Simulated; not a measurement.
# LaBiS2O (P4/nmm): spin-orbit coupling beyond the local functionals

Wanted: gaps of LaBiS2O (P4/nmm) with and without spin-orbit coupling, with cost.

Program: an electronic-structure code. Level of theory: density functionals with and without spin-orbit coupling, plane waves, PAW. Results are calculated unless marked as measured.

## 1. The starting structure

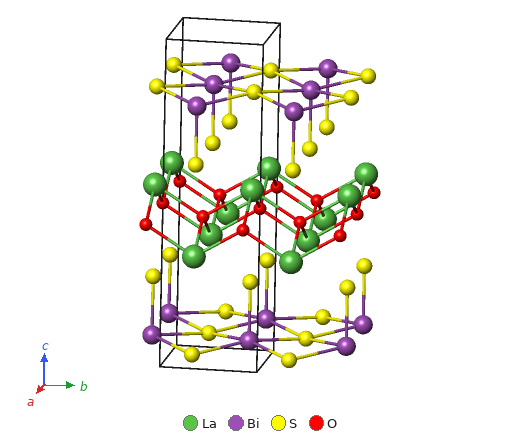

Start, viewed slightly off an axis; lanthanum green, bismuth purple, sulfur yellow, oxygen red. 2×2×1 cells are drawn. Some periodic images of atoms are drawn too.

Coordinates:

```cif
data_structure
_symmetry_space_group_name_H-M 'P 1'
_symmetry_Int_Tables_number 1
_cell_length_a 4.0646
_cell_length_b 4.0646
_cell_length_c 13.8614
_cell_angle_alpha 90.000
_cell_angle_beta 90.000
_cell_angle_gamma 90.000
_cell_volume 229.00
loop_
_atom_site_label
_atom_site_type_symbol
_atom_site_fract_x
_atom_site_fract_y
_atom_site_fract_z
_atom_site_occupancy
La1 La 0.50000 0.00000 0.58924 1
La2 La 0.00000 0.50000 0.41076 1
Bi3 Bi 0.00000 0.50000 0.87006 1
Bi4 Bi 0.50000 0.00000 0.12994 1
S5 S 0.50000 0.00000 0.88843 1
S6 S 0.00000 0.50000 0.11157 1
S7 S 0.00000 0.50000 0.69097 1
S8 S 0.50000 0.00000 0.30903 1
O9 O 0.00000 0.00000 0.50000 1
O10 O 0.50000 0.50000 0.50000 1
```

Geometry: measured lattice cell, ions relaxed with r2SCAN; the structure entry is the Materials Project's. The runs that relaxed it are not among those shown. Spin-orbit coupling is left out unless a step names it.

## 2. HSE06, 4×4×2 mesh

This step: DFT, HSE06, plane waves, PAW; PAW set soft_1.

The input, input.yaml:

```yaml
crystal:
  lattice:
    - [4.0646, 0.0, 0.0]
    - [0.0, 4.0646, 0.0]
    - [0.0, 0.0, 13.8614]
  atoms:
    - { symbol: La, position: [0.5, 0.0, 0.5892440202] }
    - { symbol: La, position: [0.0, 0.5, 0.4107559798] }
    - { symbol: Bi, position: [0.0, 0.5, 0.8700576921] }
    - { symbol: Bi, position: [0.5, 0.0, 0.1299423079] }
    - { symbol: S, position: [0.5, 0.0, 0.8884349997] }
    - { symbol: S, position: [0.0, 0.5, 0.1115650003] }
    - { symbol: S, position: [0.0, 0.5, 0.6909721575] }
    - { symbol: S, position: [0.5, 0.0, 0.3090278425] }
    - { symbol: O, position: [0.0, 0.0, 0.5] }
    - { symbol: O, position: [0.5, 0.5, 0.5] }
kpoints:
  mp_grid: { grid: [4, 4, 2] }
  band_path:
    path:
      - [0.0, 0.0, 0.0]
      - [0.0, 0.5, 0.0]
      - [0.5, 0.5, 0.0]
      - [0.0, 0.0, 0.5]
      - [0.0, 0.5, 0.5]
      - [0.5, 0.5, 0.5]
      - [0.0, 0.45, 0.0]
    npoints: 1
hamiltonian:
  xc: hse06
  pseudopotentials: { kind: paw, paw: { folder: soft_1 } }
scf:
  occupations: { method: fixed }
  n_extra_bands: 7
output:
  eigenvalues: true
```

Run with:

```
> dft run input.yaml --threads 3 --pin off --max-ram 92160MiB --backend cuda --events-out ev --progress --plain --runs-dir out --devices 1 --max-vram 13GiB
```

Numbers of over 12 decimals in the logs are rounded to 6 here.

The log of the run:

```text
scf.n_extra_bands = 7 over 44 filled bands (N_el = 88.0): the run solves 51 bands
GPUs: using 1 of 1 available (devices: 1).
Engine: dft, x86_64-unknown-linux-gnu
Pseudopotentials: kind: paw
Pseudopotential: La, paw, valence charge 11, recommended cutoff 420 eV (normal), soft_1/La.paw
Pseudopotential: Bi, paw, valence charge 15, recommended cutoff 420 eV (normal), soft_1/Bi.paw
Pseudopotential: S, paw, valence charge 6, recommended cutoff 420 eV (normal), soft_1/S.paw
Pseudopotential: O, paw, valence charge 6, recommended cutoff 420 eV (normal), soft_1/O.paw
Functional definition: HSE06
  parameter a = 0.25
  parameter omega = 0.11/bohr
  exchange = pbe_x - a*pbe_x_sr(omega) + a*exact_x_sr(omega)
  correlation = pbe_c
davidson cushion auto → on  (no smearing: the cushion is to keep the highest requested band from converging to the state above it; pin scf.eigensolver.cushion to override)
device memory: the entry about to start is reckoned to put 3.0 GiB on a device that reports 56.9 GiB free (of which the cap on the GPU budget leaves the run 13.0 GiB)
GPU FFT provider: cuFFT
GPU libraries: cuBLAS 13.8.2, cuFFT 12.4.0, cuSOLVER 12.3.4
Crystal: 10 atoms, lattice volume = 229.004 Å³
Basis set: ecut = 420 eV, 4479 PW (Γ)
Bands: 51, of which v1, the nominal top of the filled ones, is band 44 counted from 1 (43 counted from 0)
Symmetry: 16 space group operations
Space group: P4/nmm (ITA 129), of the structure as read, at distance tolerance 6.1e-5 Å
k-points: 12 of 32
Non-local potential: La, projectors of the file, l = 0: 3, l = 1: 2, l = 2: 2, l = 3: 3
Non-local potential: Bi, projectors of the file, l = 0: 2, l = 1: 2, l = 2: 2, l = 3: 1
Non-local potential: S, projectors of the file, l = 0: 2, l = 1: 2, l = 2: 1
Non-local potential: O, projectors of the file, l = 0: 2, l = 1: 2, l = 2: 1
PAW form: soft (Blöchl's): semilocal exchange-correlation on the pseudo side does not see the compensation charge
PAW frozen core: La, regenerated for the run's functional, and the local potential with it (the file was generated under x = pbe(κ = 0.804, μ = 0.219515), c = pbe(β = 0.066725))
PAW frozen core: Bi, regenerated for the run's functional, and the local potential with it (the file was generated under x = pbe(κ = 0.804, μ = 0.219515), c = pbe(β = 0.066725))
PAW frozen core: S, regenerated for the run's functional, and the local potential with it (the file was generated under x = pbe(κ = 0.804, μ = 0.219515), c = pbe(β = 0.066725))
PAW frozen core: O, regenerated for the run's functional, and the local potential with it (the file was generated under x = pbe(κ = 0.804, μ = 0.219515), c = pbe(β = 0.066725))
PAW one-centre angular grid: La, 590 points (default); XC on 64 Gauss nodes
PAW one-centre angular grid: Bi, 590 points (default); XC on 64 Gauss nodes
[...]
preconditioner: auto → none  [insulator: Δε(μ)=1.363 eV  Ē_g=11.291 eV  n_scr=50 (ndim 8)  ℏωp=19.2 eV  f_vac=0.002]
iter 2 solved again at ethr=9.28e-10 eV; its pass at ethr=2.38e-8 eV (dr2=8.17e-7 eV) is discarded
SCF iter   2: F=—  HF=-42072.791492 eV  |F-HF|=—  |Δ(HF+E_count)|=   1.52e-6  Δρ=2.29e-5  dr2=1.39e-6  ethr=9.28e-10  ⟨swp⟩=4.0  Hψ=3632  notcnv=0  defer=2
SCF iter   3: F=—  HF=-42072.791496 eV  |F-HF|=—  |Δ(HF+E_count)|=   4.02e-6  Δρ=1.13e-5  dr2=3.90e-7  ethr=9.28e-10  ⟨swp⟩=7.6  Hψ=2412  notcnv=0  defer=49
SCF iter   4: F=—  HF=-42072.791496 eV  |F-HF|=—  |Δ(HF+E_count)|=   6.93e-8  Δρ=3.72e-6  dr2=1.36e-7  ethr=4.10e-10  ⟨swp⟩=6.6  Hψ=1741  notcnv=0  defer=7
SCF iter   5: F=-42072.791496 eV  HF=-42072.791496 eV  |F-HF|=5.81e-9  |Δ(HF+E_count)|=   2.18e-8  Δρ=9.97e-7  dr2=1.30e-8  ethr=1.21e-10  ⟨swp⟩=4.7  Hψ=1568  notcnv=0  defer=3
SCF 3 converged in 5 iterations: F = -42072.791496 eV  dr2 = 1.30e-8
hybrid outer 2: dexx = +4.303e-6 eV, tail = 7.14e-8 eV, Δε = 8.06e-3 eV (about 2.16e-4 eV left of the loop's levels)
the search or the solves at the SCF's close seem to have found levels that the self-consistency loop had missed (the run counts 4). By its estimate they hold under 1e-12 electrons; where the run keeps them, the occupations were computed again with them
device memory: the entry about to start is reckoned to put 1.2 GiB on a device that reports 60.2 GiB free (of which the cap on the GPU budget leaves the run 13.0 GiB)
NSCF: frozen V_eff on 7 k-points
hybrid SCF converged: 2 outer / 12 inner (+12 warm-up), last move |dexx| = 4.30e-6 eV, tail = 7.14e-8 eV
Stability not checked: this state was not tested for a lower state beside it, because the functional holds exact exchange (a hybrid, or Hartree-Fock), whose exchange loop this test does not read (fock_operator; see scf.lower_state_search)
Free energy (F): -42072.791496 eV
Frozen-core exchange: fock
Harris-Foulkes:  -42072.791496 eV  (|F-HF|=5.81e-9)
Internal energy: -42072.791496 eV  (E = F + TS)
E sigma→0 (E₀):  -42072.791496 eV
Fermi energy:    7.543136 eV
--- Per-component energies (eV) ---
  E_band       = -443.037282
  E_kinetic    = 1634.274797
  E_local      = -5094.743264  (includes V_loc(G=0)·N_el)
  E_nonlocal   = 1226.575588
  E_hartree    = 1925.000263
  E_xc         = -879.462872
  E_vxc        = -858.615325  (∫ρ·V_xc dr)
  E_exx        = -197.968459  (= α·E_x^exact, valence–valence)
  E_paw        = -34946.574676  (= ΣΔE_a)
  E_vpaw       = -804.592264  (= ΣTr[D̂ρ^β])
  E_aug_tail   = 0.001932  (compensation charges beyond the density's cutoff)
  E_ewald      = -5739.432719
  E_core_change = -0.462086  (= ΣΔE_core)
  E_smearing   = -0.000000  (= −TS)
  E_closure    = -0.000000  (closes the sum)
  Σ components = -42072.791496   (vs F -42072.791496, Δ=7.28e-12)
--- Band table (eV; the first three rows and the last of 12) ---
  k-point 0: bands = [... 40 lower, 6.7873, 6.7873, 7.2026, 7.2026, 12.0660, 12.1503, 12.2841, 12.8781, ... 3 higher]
  k-point 1: bands = [... 40 lower, 6.8141, 7.1122, 7.1858, 7.1858, 11.9271, 12.1310, 12.1846, 12.5208, ... 3 higher]
  k-point 2: bands = [... 40 lower, 6.5956, 6.6968, 6.9882, 7.1452, 10.6631, 11.0716, 11.1134, 11.4044, ... 3 higher]
  k-point 11: bands = [... 40 lower, 5.9725, 5.9725, 6.3919, 6.3919, 12.2156, 12.2156, 13.0439, 13.0439, ... 3 higher]
```

The job ended after 41 s (1 × NVIDIA H100 80GB HBM3 (shared by 6 runs) with 3 threads of AMD EPYC 7R13 (Zen 3), shared host; peak memory 1.7 GiB; 63 s of CPU time).

In the SCF lines HF is the Harris–Foulkes energy and dr2 the Hartree energy of the density residual, in eV; the loop may stop once dr2 is under the threshold and the program's other checks hold. Hψ counts applications of the Hamiltonian.

Numbers from this step:

```yaml
gap: 1.337 eV
valence_top_at: k = (0.000, 0.450, 0.000)
conduction_bottom_at: X
least_direct_gap: 1.359 eV
exact_exchange_fraction: 0.25
```

The gap is indirect, with the least direct gap 0.02 eV higher.

## 3. HSE06+SOC, 4×4×2 mesh

The many-body steps leave out spin-orbit coupling, so its effect is taken from a two-component run, with twice the bands.

This step: DFT, HSE06 with spin-orbit coupling, plane waves, PAW; PAW set soft_1.

input.yaml, as its differences from that of step 2:

```diff
@@ -30,6 +30,9 @@
   xc: hse06
-  pseudopotentials: { kind: paw, paw: { folder: soft_1 } }
+  pseudopotentials: { kind: paw_fr, paw: { folder: soft_1 } }
 scf:
   occupations: { method: fixed }
-  n_extra_bands: 7
+  n_extra_bands: 14
+magnetization:
+  noncollinear: true
+  spin_orbit: true
 output:
```

The log of the run:

```text
[...]
GPUs: using 1 of 1 available (devices: 1).
[...]
non-collinear run that drives no moment, with spin-orbit: no starting moment large enough to seed its density (crystal.atoms[].spin), no starting occupations that ask for one, no magnetisation constraint and no magnetic field, so the semilocal B_xc is pinned to zero
[...]
GPU FFT provider: cuFFT
GPU libraries: cuBLAS 13.8.2, cuFFT 12.4.0, cuSOLVER 12.3.4
Crystal: 10 atoms, lattice volume = 229.004 Å³
Basis set: ecut = 420 eV, 4479 PW (Γ)
Bands: 102, of which v1, the nominal top of the filled ones, is band 88 counted from 1 (87 counted from 0)
Symmetry: 16 space group operations + 16 with time reversal
[...]
k-points: 12 of 32
Projection manifold: j_resolved (fully-relativistic pseudo-atomic orbitals)
[...]
GPU buffer pool allocated for 86400 grid points (all kernels)
[...]
SCF iter   1: F=—  HF=-42149.807583 eV  |F-HF|=—  |Δ(HF+E_count)|=         —  Δρ=3.63e-2  dr2=8.96e0  dr2_m=0.00e0 (ungated)  ethr=1.00e-1  |M|=0.00e0 ∫|m|=0.00e0 μB  |m|>n=0.0e0 m-floor=0.0e0 τ_xc=0.0e0  β_m=0.30  ⟨swp⟩=3.0  Hψ=5059  notcnv=0
[...]
SCF iter   9: F=-42148.754101 eV  HF=-42148.754122 eV  |F-HF|=2.03e-5  |Δ(HF+E_count)|=   3.45e-5  Δρ=9.98e-5  dr2=2.91e-5  dr2_m=0.00e0 (ungated)  ethr=2.94e-8  |M|=0.00e0 ∫|m|=0.00e0 μB  |m|>n=0.0e0 m-floor=0.0e0 τ_xc=0.0e0  ⟨swp⟩=7.2  Hψ=8411  notcnv=0  defer=1
SCF 1 stopped early in 9 iterations: F = -42148.754101 eV  dr2 = 2.91e-5
[...]
GPU FFT provider: cuFFT
GPU libraries: cuBLAS 13.8.2, cuFFT 12.4.0, cuSOLVER 12.3.4
Projection manifold: j_resolved (fully-relativistic pseudo-atomic orbitals)
[...]
GPU buffer pool allocated for 86400 grid points (all kernels)
[...]
Frozen-core exchange: fock
SCF iter   1: F=—  HF=-42094.151044 eV  |F-HF|=—  |Δ(HF+E_count)|=         —  Δρ=7.45e-3  dr2=2.30e-1  dr2_m=0.00e0 (ungated)  ethr=3.31e-7  |M|=0.00e0 ∫|m|=0.00e0 μB  |m|>n=0.0e0 m-floor=0.0e0 τ_xc=0.0e0  β_m=0.30  ⟨swp⟩=19.1  Hψ=10100  notcnv=29
[...]
SCF iter   8: F=-42094.118685 eV  HF=-42094.118687 eV  |F-HF|=1.52e-6  |Δ(HF+E_count)|=   7.84e-6  Δρ=1.70e-5  dr2=8.02e-6  dr2_m=0.00e0 (ungated)  ethr=5.86e-8  |M|=0.00e0 ∫|m|=0.00e0 μB  |m|>n=0.0e0 m-floor=0.0e0 τ_xc=0.0e0  ⟨swp⟩=5.7  Hψ=3397  notcnv=0  defer=4
SCF 2 stopped early in 8 iterations: F = -42094.118685 eV  dr2 = 8.02e-6
hybrid outer 1: dexx = +5.045e-2 eV, tail = 2.13e-4 eV
GPU FFT provider: cuFFT
GPU libraries: cuBLAS 13.8.2, cuFFT 12.4.0, cuSOLVER 12.3.4
Projection manifold: j_resolved (fully-relativistic pseudo-atomic orbitals)
GPU buffer pool allocated for 86400 grid points (all kernels)
[...]
Frozen-core exchange: fock
SCF iter   1: F=—  HF=-42094.115852 eV  |F-HF|=—  |Δ(HF+E_count)|=         —  Δρ=7.15e-5  dr2=2.31e-5  dr2_m=0.00e0 (ungated)  ethr=1.21e-6  |M|=0.00e0 ∫|m|=0.00e0 μB  |m|>n=0.0e0 m-floor=0.0e0 τ_xc=0.0e0  β_m=0.30  ⟨swp⟩=9.7  Hψ=3411  notcnv=0
[...]
SCF iter   5: F=—  HF=-42094.115859 eV  |F-HF|=—  |Δ(HF+E_count)|=   4.54e-7  Δρ=5.23e-6  dr2=1.59e-7  dr2_m=0.00e0 (ungated)  ethr=1.99e-10  |M|=0.00e0 ∫|m|=0.00e0 μB  |m|>n=0.0e0 m-floor=0.0e0 τ_xc=0.0e0  β_m=0.49  ⟨swp⟩=4.8  Hψ=6402  notcnv=0  defer=2
eigensolver tolerance schedule: the retry pair's looser diagonalisation over-reported the residual by 0.20 of it (diagonalisation noise at 0.22 of the residual, at the tolerance the schedule requests for it); recorded, not acted on — ethr = c·dr2/N_el stays at c = 1.0e-1
SCF iter   6: F=-42094.115859 eV  HF=-42094.115859 eV  |F-HF|=1.73e-8  |Δ(HF+E_count)|=   3.75e-8  Δρ=2.12e-6  dr2=3.27e-8  dr2_m=0.00e0 (ungated)  ethr=1.66e-10  |M|=0.00e0 ∫|m|=0.00e0 μB  |m|>n=0.0e0 m-floor=0.0e0 τ_xc=0.0e0  ⟨swp⟩=3.6  Hψ=3072  notcnv=0
SCF 3 converged in 6 iterations: F = -42094.115859 eV  dr2 = 3.27e-8
[...]
NSCF: frozen V_eff on 7 k-points
[...]
Magnetization: |M| = 0.0000 μB,  M = (+0.0000, +0.0000, +0.0000) μB
Absolute magnetization: 0.0000 μB (∫|m|)
  site 0: m = (+0.0000, +0.0000, +0.0000) μB, |m| = 0.0000 μB  (R = 0.98 Å)
  site 1: m = (+0.0000, +0.0000, +0.0000) μB, |m| = 0.0000 μB  (R = 0.98 Å)
  site 2: m = (+0.0000, +0.0000, +0.0000) μB, |m| = 0.0000 μB  (R = 1.02 Å)
  site 3: m = (+0.0000, +0.0000, +0.0000) μB, |m| = 0.0000 μB  (R = 1.02 Å)
  site 4: m = (+0.0000, +0.0000, +0.0000) μB, |m| = 0.0000 μB  (R = 1.19 Å)
  site 5: m = (+0.0000, +0.0000, +0.0000) μB, |m| = 0.0000 μB  (R = 1.19 Å)
  site 6: m = (+0.0000, +0.0000, +0.0000) μB, |m| = 0.0000 μB  (R = 1.02 Å)
  site 7: m = (+0.0000, +0.0000, +0.0000) μB, |m| = 0.0000 μB  (R = 1.02 Å)
  site 8: m = (+0.0000, +0.0000, +0.0000) μB, |m| = 0.0000 μB  (R = 0.98 Å)
  site 9: m = (+0.0000, +0.0000, +0.0000) μB, |m| = 0.0000 μB  (R = 0.98 Å)
Free energy (F): -42094.115858 eV
Frozen-core exchange: fock
[...]
Internal energy: -42094.115858 eV  (E = F + TS)
E sigma→0 (E₀):  -42094.115858 eV
Fermi energy:    7.546911 eV
[...]
--- Band table (eV; the first three rows and the last of 12) ---
  k-point 0: bands = [... 84 lower, 7.0310, 7.0310, 7.1424, 7.1424, 11.4042, 11.4042, 11.5832, 11.5832, ... 10 higher]
  k-point 1: bands = [... 84 lower, 7.1057, 7.1057, 7.1241, 7.1241, 11.2873, 11.2873, 11.5038, 11.5038, ... 10 higher]
  k-point 2: bands = [... 84 lower, 6.8767, 6.8767, 7.1316, 7.1316, 10.0263, 10.0263, 10.3922, 10.3922, ... 10 higher]
  k-point 11: bands = [... 84 lower, 6.3958, 6.3958, 6.3958, 6.3958, 11.7981, 11.7981, 11.7981, 11.7981, ... 10 higher]
```

Run time: 8.6 min. Hardware: 1 × NVIDIA H100 80GB HBM3 (shared by 6 runs) with 3 threads; peak memory 3.6 GiB.

This step gave:

| Property | Result |
| --- | --- |
| gap | 0.7478 eV |
| valence top at | k = (0.000, 0.450, 0.000) |
| conduction bottom at | k = (0.000, 0.450, 0.000) |
| least direct gap | 0.7478 eV |
| exact-exchange fraction | 0.25 |

The gap stands −0.59 eV against HSE06.

## 4. Together

Times are wall times on 1 × NVIDIA H100 80GB HBM3 (shared by 6 runs) with 3 threads of AMD EPYC 7R13 (Zen 3), shared host, good to a factor of about two.

```
level  gap (eV)  with coupling (eV)  change (eV)  time  with coupling
HSE06      1.34                0.75        −0.59  41 s        8.6 min
```

## 5. Summary of results

| Item | Value |
| --- | --- |
| HSE06 | 1.34 eV |
| HSE06+SOC | 0.75 eV |

What this shows: Spin-orbit coupling changes the gap by −0.59 eV and the least direct gap by −0.61 eV.

[Paths, hosts, dates, memory and timing lines, banners, echoed tables and standing remarks are left out of the program output.]

[Logs are printed without paths, hosts, clocks, repeated set-up lines and the standing remarks that a program may print on its own settings, such as how far it seeks lower states.]

[Runs of the session that timed out or met a known fault of the program may be left out.]

[Cells called generated may have been cut or substituted from an entry of the Crystallography Open Database or the Materials Project.]

[Hosts, paths, dates, database ids (printed as entryN), source tags and the programs' standing remarks are cut or masked in the printed files.]
